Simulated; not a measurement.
# C₄H₉NSeSi: a spread of methods and bases

How do the results and run time of C₄H₉NSeSi respond when the settings are drawn wide?

Method: the settings change from run to run; program: unnamed code, Gaussian basis.

## 1. The relaxed structure

The geometry comes from an earlier relaxation with PBE0-D4 in a triple-zeta def2 set; it is a stationary point, not always the lowest conformer.

16 atoms, charge 0, spin multiplicity 1.

Atoms are counted from 1 here; the program's logs count them from 0.

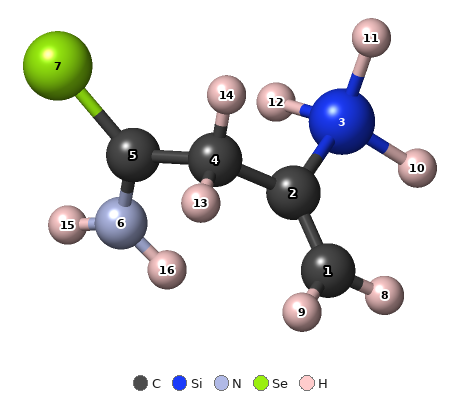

The geometry (carbon dark grey, silicon blue, nitrogen light blue, selenium green, hydrogen pink); atoms are numbered from 1 in the order of the file.

## 2. wB97X-V/ANO-RCC-VTZP

Set apart from the defaults: density fitting with cc-pVTZ-jkfit.

Contents of in.yaml:

```yaml
crystal:
  periodic: [false, false, false]
  atoms:
    - {symbol: C, position_ang: [-0.714187, -1.669566, -0.774506]}
    - {symbol: C, position_ang: [-0.141954, -0.827509, 0.086331]}
    - {symbol: Si, position_ang: [1.672394, -1.009578, 0.530111]}
    - {symbol: C, position_ang: [-0.929378, 0.285816, 0.726273]}
    - {symbol: C, position_ang: [-0.523779, 1.660450, 0.247912]}
    - {symbol: N, position_ang: [-0.307090, 1.749687, -1.060371]}
    - {symbol: Se, position_ang: [-0.389749, 3.064379, 1.357569]}
    - {symbol: H, position_ang: [-0.160117, -2.475124, -1.245866]}
    - {symbol: H, position_ang: [-1.771017, -1.596946, -1.026662]}
    - {symbol: H, position_ang: [2.229605, -2.159007, -0.228868]}
    - {symbol: H, position_ang: [1.807546, -1.252436, 1.990048]}
    - {symbol: H, position_ang: [2.419912, 0.227994, 0.187392]}
    - {symbol: H, position_ang: [-1.996714, 0.167262, 0.498882]}
    - {symbol: H, position_ang: [-0.828787, 0.272721, 1.811684]}
    - {symbol: H, position_ang: [-0.042146, 2.635561, -1.456850]}
    - {symbol: H, position_ang: [-0.324560, 0.926296, -1.643080]}
basis:
  gaussian: {orbitals: ANO-RCC-VTZP, fitting: {mean_field: cc-pVTZ-jkfit}}
hamiltonian: {xc: {name: wB97X-V}}
output: {forces: true}
```

The run is started by

```console
dft run in.yaml --threads 2 --pin off --events-out ev --progress --plain --max-ram 32768MiB --backend cuda --devices 0, --max-vram 18GiB
```

What it wrote:

```text
Functional definition: wB97X-V
  name "wB97X-V"
  cite "Mardirossian & Head-Gordon, Phys. Chem. Chem. Phys. 16, 9904 (2014) doi:10.1039/C3CP54374A"
  cite "Becke, J. Chem. Phys. 107, 8554 (1997) doi:10.1063/1.475007"
  cite "Vydrov & Van Voorhis, J. Chem. Phys. 133, 244103 (2010) doi:10.1063/1.3521275"
  parameter omega = 0.3/bohr
  parameter cx = 0.167
  parameter cx1 = 0.603
  parameter cx2 = 1.194
  parameter css0 = 0.556
  parameter css1 = -0.257
  parameter cos0 = 1.219
  parameter cos1 = -1.850
  parameter b = 6.0
  parameter c = 0.01
  exchange = spin_sum(e_x_unif_sr(omega)*poly(b97_u_x, 1 - cx, cx1, cx2)) + cx*exact_x_sr(omega) + exact_x_lr(omega)
  correlation = spin_sum(e_c_pw_same_spin*poly(b97_u_same, css0, css1))
      + integral(e_c_pw_opposite_spin*poly(b97_u_opposite, cos0, cos1)) + vv10(b, c)
993 factors; integrals over basis functions are off by at most 4.4e-1 eV
993 factors; integrals over basis functions are off by at most 1.2e-3 eV
mean field evaluation 1: about -79791.0501 eV, gradient 4.8e1 eV
mean field evaluation 2: about -79792.9720 eV, gradient 3.9e1 eV
mean field evaluation 4: about -79796.0100 eV, gradient 2.7e0 eV
mean field evaluation 8: about -79796.0373 eV, gradient 6.4e-2 eV
mean field evaluation 16: about -79796.0374 eV, gradient 1.0e-4 eV
mean field -79796.03737125 eV, -2932.4502856966 hartree, gradient 3.8e-5 eV, S^2 0.000000; 0 other end points of the search recorded, 0 dependent functions left out
the calculation of the forces begins
reference -79796.03736778 eV, -2932.4502855692 hartree; 44, 44 occupied and 309, 309 virtual orbitals, 993 factors
Total energy: -79796.03736778 eV, -2932.4502855692 hartree
Relativity: scalar
Atom 0 at    -0.714187    -1.669566    -0.774506 Å, force    -0.026405    -0.009524    -0.004580 eV/Å
Atom 1 at    -0.141954    -0.827509     0.086331 Å, force     0.089836    -0.150507    -0.110523 eV/Å
Atom 2 at     1.672394    -1.009578     0.530111 Å, force     0.159281    -0.042757     0.046514 eV/Å
Atom 3 at    -0.929378     0.285816     0.726273 Å, force    -0.215576    -0.021990     0.175966 eV/Å
Atom 4 at    -0.523779     1.660450     0.247912 Å, force    -0.000332     0.200038     0.137086 eV/Å
Atom 5 at    -0.307090     1.749687    -1.060371 Å, force     0.036226     0.009363    -0.155219 eV/Å
Atom 6 at    -0.389749     3.064379     1.357569 Å, force    -0.001578    -0.044957    -0.042821 eV/Å
Atom 7 at    -0.160117    -2.475124    -1.245866 Å, force     0.011549    -0.014379    -0.002198 eV/Å
Atom 8 at    -1.771017    -1.596946    -1.026662 Å, force    -0.011556     0.005240    -0.004395 eV/Å
Atom 9 at     2.229605    -2.159007    -0.228868 Å, force    -0.017767     0.029775     0.016622 eV/Å
Atom 10 at     1.807546    -1.252436     1.990048 Å, force    -0.009770     0.008585    -0.037677 eV/Å
Atom 11 at     2.419912     0.227994     0.187392 Å, force    -0.024934    -0.022186     0.001476 eV/Å
Atom 12 at    -1.996714     0.167262     0.498882 Å, force     0.006473     0.027920     0.001564 eV/Å
Atom 13 at    -0.828787     0.272721     1.811684 Å, force     0.002336    -0.011421     0.013893 eV/Å
Atom 14 at    -0.042146     2.635561    -1.456850 Å, force     0.006188     0.015842    -0.019649 eV/Å
Atom 15 at    -0.324560     0.926296    -1.643080 Å, force    -0.003972     0.020957    -0.016057 eV/Å
Dipole moment:    -0.087067    -0.688061    -0.765486 e Å
```

Run time: 22 s. Hardware: 1 × H100 (card shared with other runs) with 2 threads of AMD EPYC 7R13, shared host; peak host memory 1.4 GiB.

Largest force 0.279 eV/Å, dipole 4.96 D.

## 3. PBE-QIDH/STO-3G

Set apart from the defaults: charge -1, multiplicity 2, atoms shaken by 0.15 Å, a point charge of 1.00 e beside it, high accuracy, the search for lower states set to light.

Contents of in.yaml:

```yaml
crystal:
  periodic: [false, false, false]
  atoms:
    - {symbol: C, position_ang: [-0.797638, -1.641144, -0.878493]}
    - {symbol: C, position_ang: [-0.299622, -0.819230, -0.085986]}
    - {symbol: Si, position_ang: [1.392098, -1.187520, 0.625770]}
    - {symbol: C, position_ang: [-0.877109, 0.358576, 0.755712]}
    - {symbol: C, position_ang: [-0.726294, 1.558237, 0.149925]}
    - {symbol: N, position_ang: [-0.241179, 2.073203, -1.546949]}
    - {symbol: Se, position_ang: [-0.453434, 2.981112, 1.305060]}
    - {symbol: H, position_ang: [-0.231987, -2.355202, -1.317788]}
    - {symbol: H, position_ang: [-1.706630, -1.540811, -0.754659]}
    - {symbol: H, position_ang: [2.285213, -2.020913, -0.625105]}
    - {symbol: H, position_ang: [1.895630, -1.476801, 2.120151]}
    - {symbol: H, position_ang: [2.390372, 0.332039, 0.294889]}
    - {symbol: H, position_ang: [-1.718585, 0.089383, 0.467259]}
    - {symbol: H, position_ang: [-1.060269, 0.482094, 1.961301]}
    - {symbol: H, position_ang: [-0.081473, 2.600256, -1.296598]}
    - {symbol: H, position_ang: [-0.120340, 0.904231, -1.912742]}
basis:
  gaussian: {orbitals: STO-3G, point_charges: [{charge: 1.00, position_ang: [5.659, 0.093, -0.651]}]}
total_charge: -1
magnetization: {spin_polarized: true, initial_magnetization: 1}
hamiltonian: {xc: {name: PBE-QIDH}}
accuracy: high
scf: {lower_state_search: light}
```

The run is started by

```console
dft run in.yaml --threads 2 --pin off --events-out ev --progress --plain --max-ram 32768MiB --backend cpu
```

What it wrote:

```text
Functional definition: PBE-QIDH
  name "PBE-QIDH"
  cite "Brémond, Sancho-García, Pérez-Jiménez & Adamo, J. Chem. Phys. 141, 031101 (2014) doi:10.1063/1.4890314"
  cite "Perdew, Burke & Ernzerhof, Phys. Rev. Lett. 77, 3865 (1996) doi:10.1103/PhysRevLett.77.3865"
  parameter a = 3^(-1/3)
  parameter c = 1/3
  exchange = (1 - a)*pbe_x + a*exact_x
  correlation = (1 - c)*pbe_c + c*(mp2_os + mp2_ss)
1260 factors; integrals over basis functions are off by at most 4.1e-8 eV
mean field evaluation 1: about -78053.1195 eV, gradient 2.9e1 eV
mean field evaluation 2: about -78053.2923 eV, gradient 2.9e1 eV
mean field evaluation 4: about -78060.5994 eV, gradient 7.1e0 eV
mean field evaluation 8: about -78061.2022 eV, gradient 4.6e-1 eV
mean field evaluation 16: about -78061.2191 eV, gradient 1.5e-2 eV
mean field evaluation 32: about -78061.2192 eV, gradient 2.4e-5 eV
mean field -78061.21916124 eV, -2868.6968923808 hartree, gradient 6.6e-8 eV, S^2 0.797758; 2 other end points of the search recorded, 0 dependent functions left out
19 core orbitals not correlated: weight in the atoms' cores, before any rotation towards them, 1.000 or more for the frozen orbitals, at most 0.000 for the correlated occupied ones
reference -78061.21916216 eV, -2868.6968924146 hartree; 26, 25 occupied and 16, 17 virtual orbitals, 1260 factors
second order -10.82509847 eV of doubles, -0.00000000 eV of singles
Total energy: -78064.82752832 eV, -2868.8294974251 hartree
```

Wall time 11 s (2 threads of AMD EPYC 7R13, shared host).

⟨S²⟩ 0.798.

## 4. CAM-B3LYP/def2-mTZVP

Set apart from the defaults: density fitting with def2-universal-jkfit, high accuracy.

Contents of in.yaml:

```yaml
crystal:
  periodic: [false, false, false]
  atoms:
    - {symbol: C, position_ang: [-0.714187, -1.669566, -0.774506]}
    - {symbol: C, position_ang: [-0.141954, -0.827509, 0.086331]}
    - {symbol: Si, position_ang: [1.672394, -1.009578, 0.530111]}
    - {symbol: C, position_ang: [-0.929378, 0.285816, 0.726273]}
    - {symbol: C, position_ang: [-0.523779, 1.660450, 0.247912]}
    - {symbol: N, position_ang: [-0.307090, 1.749687, -1.060371]}
    - {symbol: Se, position_ang: [-0.389749, 3.064379, 1.357569]}
    - {symbol: H, position_ang: [-0.160117, -2.475124, -1.245866]}
    - {symbol: H, position_ang: [-1.771017, -1.596946, -1.026662]}
    - {symbol: H, position_ang: [2.229605, -2.159007, -0.228868]}
    - {symbol: H, position_ang: [1.807546, -1.252436, 1.990048]}
    - {symbol: H, position_ang: [2.419912, 0.227994, 0.187392]}
    - {symbol: H, position_ang: [-1.996714, 0.167262, 0.498882]}
    - {symbol: H, position_ang: [-0.828787, 0.272721, 1.811684]}
    - {symbol: H, position_ang: [-0.042146, 2.635561, -1.456850]}
    - {symbol: H, position_ang: [-0.324560, 0.926296, -1.643080]}
basis:
  gaussian: {orbitals: def2-mTZVP, fitting: {mean_field: def2-universal-jkfit}}
hamiltonian: {xc: {name: CAM-B3LYP}}
accuracy: high
```

The command is unchanged.

What it wrote:

```text
Functional definition: CAM-B3LYP
  name "CAM-B3LYP"
  cite "Yanai, Tew & Handy, Chem. Phys. Lett. 393, 51 (2004) doi:10.1016/j.cplett.2004.06.011"
  cite "Iikura, Tsuneda, Yanai & Hirao, J. Chem. Phys. 115, 3540 (2001) doi:10.1063/1.1383587"
  cite "Becke, Phys. Rev. A 38, 3098 (1988) doi:10.1103/PhysRevA.38.3098"
  cite "Lee, Yang & Parr, Phys. Rev. B 37, 785 (1988) doi:10.1103/PhysRevB.37.785"
  cite "Vosko, Wilk & Nusair, Can. J. Phys. 58, 1200 (1980) doi:10.1139/p80-159"
  parameter alpha = 0.19
  parameter beta = 0.46
  parameter omega = 0.33/bohr
  parameter ac = 0.81
  # Exact exchange under (alpha + beta erf(omega r))/r, Becke's under what is left of 1/r.
  exchange = (1 - alpha - beta)*b88_x + beta*b88_x_sr(omega) + alpha*exact_x + beta*exact_x_lr(omega)
  correlation = (1 - ac)*vwn5_c + ac*lyp_c
933 factors; integrals over basis functions are off by at most 5.9e-1 eV
933 factors; integrals over basis functions are off by at most 1.7e-7 eV
mean field evaluation 1: about -79004.9407 eV, gradient 6.2e1 eV
mean field evaluation 2: about -79003.1670 eV, gradient 6.6e1 eV
mean field evaluation 4: about -79013.0118 eV, gradient 4.6e0 eV
mean field evaluation 8: about -79013.0532 eV, gradient 8.6e-2 eV
mean field evaluation 16: about -79013.0532 eV, gradient 9.8e-5 eV
mean field -79013.05320659 eV, -2903.6761483713 hartree, gradient 4.7e-8 eV, S^2 0.000000; 0 other end points of the search recorded, 0 dependent functions left out
reference -79013.05323187 eV, -2903.6761493001 hartree; 44, 44 occupied and 136, 136 virtual orbitals, 933 factors
Total energy: -79013.05323187 eV, -2903.6761493001 hartree
```

It took 11 s on 2 threads of AMD EPYC 7R13, shared host; peak memory 0.84 GiB.

## 5. BHLYP/aug-cc-pVTZ

Options: atoms shaken by 0.15 Å, D3(BJ) with three-body dispersion, high accuracy.

Contents of in.yaml:

```yaml
crystal:
  periodic: [false, false, false]
  atoms:
    - {symbol: C, position_ang: [-0.923208, -1.712297, -0.642904]}
    - {symbol: C, position_ang: [0.043354, -0.826756, -0.115910]}
    - {symbol: Si, position_ang: [2.084069, -1.187837, 0.524947]}
    - {symbol: C, position_ang: [-1.013098, 0.203567, 0.818524]}
    - {symbol: C, position_ang: [-0.573268, 1.568196, 0.239383]}
    - {symbol: N, position_ang: [-0.388684, 1.796624, -0.786819]}
    - {symbol: Se, position_ang: [-0.398546, 3.036206, 1.293309]}
    - {symbol: H, position_ang: [-0.141646, -2.331540, -1.448906]}
    - {symbol: H, position_ang: [-1.935683, -1.508386, -0.923114]}
    - {symbol: H, position_ang: [2.113165, -2.043601, -0.444896]}
    - {symbol: H, position_ang: [2.108282, -1.228208, 2.140554]}
    - {symbol: H, position_ang: [2.636378, 0.151855, 0.172320]}
    - {symbol: H, position_ang: [-1.962238, 0.099521, 0.411225]}
    - {symbol: H, position_ang: [-1.089667, 0.098564, 2.015394]}
    - {symbol: H, position_ang: [0.037390, 2.344080, -1.410659]}
    - {symbol: H, position_ang: [-0.440074, 1.094116, -1.484782]}
basis:
  gaussian: {orbitals: aug-cc-pVTZ}
hamiltonian: {xc: {name: BHLYP}, dispersion: d3bjatm}
accuracy: high
output: {forces: true}
```

The run is started by

```console
dft run in.yaml --threads 2 --pin off --events-out ev --progress --plain --max-ram 32768MiB --backend cuda --devices 0, --max-vram 18GiB
```

What it wrote:

```text
Functional definition: BHLYP
  name "BHLYP"
  cite "Becke, J. Chem. Phys. 98, 1372 (1993) doi:10.1063/1.464304"
  cite "Becke, Phys. Rev. A 38, 3098 (1988) doi:10.1103/PhysRevA.38.3098"
  cite "Lee, Yang & Parr, Phys. Rev. B 37, 785 (1988) doi:10.1103/PhysRevB.37.785"
  parameter a = 0.5
  exchange = (1 - a)*b88_x + a*exact_x
  correlation = lyp_c
8178 factors; integrals over basis functions are off by at most 4.6e-9 eV
mean field evaluation 1: about -78990.8318 eV, gradient 7.1e1 eV
mean field evaluation 2: about -78987.3943 eV, gradient 7.8e1 eV
mean field evaluation 4: about -79001.7554 eV, gradient 6.6e0 eV
mean field evaluation 8: about -79001.9859 eV, gradient 7.8e-1 eV
mean field evaluation 16: about -79001.9878 eV, gradient 1.0e-3 eV
mean field -79001.98776608 eV, -2903.2695009328 hartree, gradient 8.7e-8 eV, S^2 0.000000; 0 other end points of the search recorded, 0 dependent functions left out
the calculation of the forces begins
reference -79001.98780647 eV, -2903.2695024173 hartree; 44, 44 occupied and 502, 502 virtual orbitals, 8178 factors
Total energy: -79002.62711994 eV, -2903.2929967539 hartree
Atom 0 at    -0.923208    -1.712297    -0.642904 Å, force     8.468217     0.411507    -3.481110 eV/Å
Atom 1 at     0.043354    -0.826756    -0.115910 Å, force    -5.322753    -1.363691     4.248156 eV/Å
Atom 2 at     2.084069    -1.187837     0.524947 Å, force    -3.957309     5.534541     3.608114 eV/Å
Atom 3 at    -1.013098     0.203567     0.818524 Å, force     3.821177     0.672336    -0.069819 eV/Å
Atom 4 at    -0.573268     1.568196     0.239383 Å, force    -4.821398    -3.411901    28.692311 eV/Å
Atom 5 at    -0.388684     1.796624    -0.786819 Å, force     3.348776    -0.428924   -27.932053 eV/Å
Atom 6 at    -0.398546     3.036206     1.293309 Å, force     0.209414     1.121176     2.240411 eV/Å
Atom 7 at    -0.141646    -2.331540    -1.448906 Å, force    -3.403423     0.527259     2.027845 eV/Å
Atom 8 at    -1.935683    -1.508386    -0.923114 Å, force    -0.142191    -0.220158     0.410543 eV/Å
Atom 9 at     2.113165    -2.043601    -0.444896 Å, force     1.315264    -4.031148    -3.044909 eV/Å
Atom 10 at     2.108282    -1.228208     2.140554 Å, force     0.041696    -0.648369    -2.210095 eV/Å
Atom 11 at     2.636378     0.151855     0.172320 Å, force     0.331443    -0.563716     0.045473 eV/Å
Atom 12 at    -1.962238     0.099521     0.411225 Å, force    -1.601241    -0.735929    -0.408171 eV/Å
Atom 13 at    -1.089667     0.098564     2.015394 Å, force     0.791880     0.608376    -3.335076 eV/Å
Atom 14 at     0.037390     2.344080    -1.410659 Å, force     1.857094     5.110785    -0.406653 eV/Å
Atom 15 at    -0.440074     1.094116    -1.484782 Å, force    -0.936646    -2.582144    -0.384966 eV/Å
Dipole moment:     0.400610    -1.174883    -0.922812 e Å
```

It took 59 s on 1 × H100 (card shared with other runs) with 2 threads of AMD EPYC 7R13, shared host; peak host memory 11 GiB.

Largest force 29.294 eV/Å, dipole 7.43 D.

## 6. r2SCANh/STO-3G

Set apart from the defaults: unrestricted orbitals.

Contents of in.yaml:

```yaml
crystal:
  periodic: [false, false, false]
  atoms:
    - {symbol: C, position_ang: [-0.714187, -1.669566, -0.774506]}
    - {symbol: C, position_ang: [-0.141954, -0.827509, 0.086331]}
    - {symbol: Si, position_ang: [1.672394, -1.009578, 0.530111]}
    - {symbol: C, position_ang: [-0.929378, 0.285816, 0.726273]}
    - {symbol: C, position_ang: [-0.523779, 1.660450, 0.247912]}
    - {symbol: N, position_ang: [-0.307090, 1.749687, -1.060371]}
    - {symbol: Se, position_ang: [-0.389749, 3.064379, 1.357569]}
    - {symbol: H, position_ang: [-0.160117, -2.475124, -1.245866]}
    - {symbol: H, position_ang: [-1.771017, -1.596946, -1.026662]}
    - {symbol: H, position_ang: [2.229605, -2.159007, -0.228868]}
    - {symbol: H, position_ang: [1.807546, -1.252436, 1.990048]}
    - {symbol: H, position_ang: [2.419912, 0.227994, 0.187392]}
    - {symbol: H, position_ang: [-1.996714, 0.167262, 0.498882]}
    - {symbol: H, position_ang: [-0.828787, 0.272721, 1.811684]}
    - {symbol: H, position_ang: [-0.042146, 2.635561, -1.456850]}
    - {symbol: H, position_ang: [-0.324560, 0.926296, -1.643080]}
basis:
  gaussian: {orbitals: STO-3G}
magnetization: {spin_polarized: true, initial_magnetization: 0}
hamiltonian: {xc: {name: r2SCANh}}
output: {forces: true}
```

The run is started by

```console
dft run in.yaml --threads 2 --pin off --events-out ev --progress --plain --max-ram 32768MiB --backend cpu
```

What it wrote:

```text
Functional definition: r2SCANh
  name "r2SCANh"
  cite "Bursch, Neugebauer, Ehlert & Grimme, J. Chem. Phys. 156, 134105 (2022) doi:10.1063/5.0086040"
  cite "Furness, Kaplan, Ning, Perdew & Sun, J. Phys. Chem. Lett. 11, 8208 (2020) doi:10.1021/acs.jpclett.0c02405"
  cite "Furness, Kaplan, Ning, Perdew & Sun, J. Phys. Chem. Lett. 11, 9248 (2020) doi:10.1021/acs.jpclett.0c03077"
  parent r2scan
  parameter a = 0.1
  parameter k0 = 0.174
  parameter k1 = 0.065
  parameter a1 = 4.9479
  exchange = (1 - a)*r2scan_x(k0 = k0, k1 = k1, a1 = a1) + a*exact_x
  correlation = r2scan_c
754 factors; integrals over basis functions are off by at most 4.5e-5 eV
mean field evaluation 1: about -78119.1301 eV, gradient 1.9e1 eV
mean field evaluation 2: about -78104.6965 eV, gradient 4.6e1 eV
mean field evaluation 4: about -78122.0572 eV, gradient 1.6e0 eV
mean field evaluation 8: about -78121.9570 eV, gradient 3.5e-2 eV
mean field -78121.95696007 eV, -2870.9289653183 hartree, gradient 1.9e-5 eV, S^2 0.000000; 0 other end points of the search recorded, 0 dependent functions left out
the calculation of the forces begins
reference -78121.95696793 eV, -2870.9289656070 hartree; 44, 44 occupied and 17, 17 virtual orbitals, 754 factors
Total energy: -78121.95696793 eV, -2870.9289656070 hartree
Atom 0 at    -0.714187    -1.669566    -0.774506 Å, force    -0.129809     0.175917     0.064075 eV/Å
Atom 1 at    -0.141954    -0.827509     0.086331 Å, force     0.971072    -0.695340    -0.186363 eV/Å
Atom 2 at     1.672394    -1.009578     0.530111 Å, force     0.877341    -0.111559     0.270886 eV/Å
Atom 3 at    -0.929378     0.285816     0.726273 Å, force    -0.759263    -0.504495     0.284647 eV/Å
Atom 4 at    -0.523779     1.660450     0.247912 Å, force     0.048582     2.451332     3.902546 eV/Å
Atom 5 at    -0.307090     1.749687    -1.060371 Å, force     0.067341    -0.108497    -1.487028 eV/Å
Atom 6 at    -0.389749     3.064379     1.357569 Å, force    -0.097082    -0.976864    -0.870113 eV/Å
Atom 7 at    -0.160117    -2.475124    -1.245866 Å, force     0.121702    -0.270889    -0.195751 eV/Å
Atom 8 at    -1.771017    -1.596946    -1.026662 Å, force    -0.259052    -0.039676    -0.123721 eV/Å
Atom 9 at     2.229605    -2.159007    -0.228868 Å, force    -0.375836     0.838752     0.555823 eV/Å
Atom 10 at     1.807546    -1.252436     1.990048 Å, force    -0.096445     0.158528    -1.024291 eV/Å
Atom 11 at     2.419912     0.227994     0.187392 Å, force    -0.532899    -0.852930     0.209512 eV/Å
Atom 12 at    -1.996714     0.167262     0.498882 Å, force    -0.299534    -0.132969    -0.030331 eV/Å
Atom 13 at    -0.828787     0.272721     1.811684 Å, force     0.045503    -0.050009     0.417016 eV/Å
Atom 14 at    -0.042146     2.635561    -1.456850 Å, force     0.437912     1.320079    -0.773709 eV/Å
Atom 15 at    -0.324560     0.926296    -1.643080 Å, force    -0.019534    -1.201381    -1.013199 eV/Å
Dipole moment:     0.056154    -0.553082    -0.734838 e Å
```

Run time: 6 s. Hardware: 2 threads of AMD EPYC 7R13, shared host.

Largest force 4.609 eV/Å, dipole 4.43 D, ⟨S²⟩ 0.000.

(Part 1 of 2 ends here.)
